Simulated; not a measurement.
# Run report: GeH₄, single-point calculation

GeH₄, computed with RKS r2SCAN-D4/def2-TZVPP.

The geometry comes from this level: PBE0-D4/def2-TZVP.

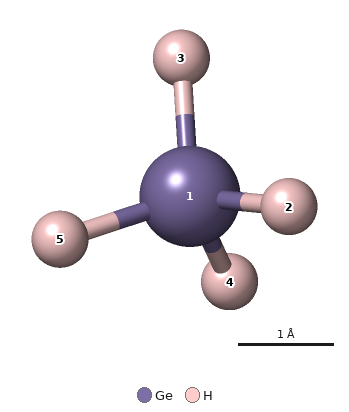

*The structure as given in the input (ball-and-stick view, seen at a tilt; atoms are numbered from 1 in the order of the input). Sticks mark near contacts.*

Bond lengths as drawn: Ge–H 1.53 Å.

**The input**
```yaml
crystal:
  periodic: [false, false, false]
  atoms:
    - {symbol: Ge, position_ang: [-1.017309, 0.645412, -0.859522]}
    - {symbol: H, position_ang: [0.110478, -0.180587, -1.491613]}
    - {symbol: H, position_ang: [-1.931198, -0.277502, -0.042983]}
    - {symbol: H, position_ang: [-0.414156, 1.713491, 0.061957]}
    - {symbol: H, position_ang: [-1.834332, 1.326179, -1.965312]}
basis:
  gaussian: {orbitals: def2-TZVPP}
hamiltonian: {xc: r2scan, dispersion: d4}
```

Launched with:
```bash
dft run in.yaml --threads 4 --pin off --events-out ev --progress --plain --max-ram 9574MiB
```

**Output**
```
Functional definition: r2SCAN
  name "r2SCAN"
  cite "Furness, Kaplan, Ning, Perdew & Sun, J. Phys. Chem. Lett. 11, 8208 (2020) doi:10.1021/acs.jpclett.0c02405"
  cite "Furness, Kaplan, Ning, Perdew & Sun, J. Phys. Chem. Lett. 11, 9248 (2020) doi:10.1021/acs.jpclett.0c03077"
  parent r2scan
  parameter k0 = 0.174
  parameter k1 = 0.065
  parameter a1 = 4.9479
  exchange = r2scan_x(k0 = k0, k1 = k1, a1 = a1)
  correlation = r2scan_c
594 factors; their error is unknown
mean field evaluation 1: about -56582.2191 eV, gradient 1.9e1 eV
mean field evaluation 2: about -56582.4831 eV, gradient 1.8e1 eV
mean field evaluation 4: about -56582.6740 eV, gradient 5.3e-1 eV
mean field evaluation 8: about -56582.6660 eV, gradient 8.7e-4 eV
mean field -56582.66595297 eV, -2079.3746206632 hartree, gradient 7.1e-5 eV, S^2 0.000000; 0 other end points of the search recorded, 0 dependent functions left out
reference -56582.66596190 eV, -2079.3746209912 hartree; 18, 18 occupied and 86, 86 virtual orbitals, 594 factors
Total energy: -56582.67554075 eV, -2079.3749730077 hartree
```

**Summary**

```json
{"quantity": "outcome", "value": "converged"}
{"quantity": "total energy", "value": "−56582.6755 eV"}
{"quantity": "mean-field energy", "value": "−56582.6660 eV"}
{"quantity": "dispersion energy", "value": "−0.0096 eV"}
{"quantity": "SCF solution under orbital rotations", "value": "stable"}
{"quantity": "hardware", "value": "4 threads of Arm Neoverse V1, 23 GiB of memory available, shared host"}
{"quantity": "wall time", "value": "0.8 s (CPU time 2.1 s)"}
{"quantity": "peak memory", "value": "0.42 GiB"}
```
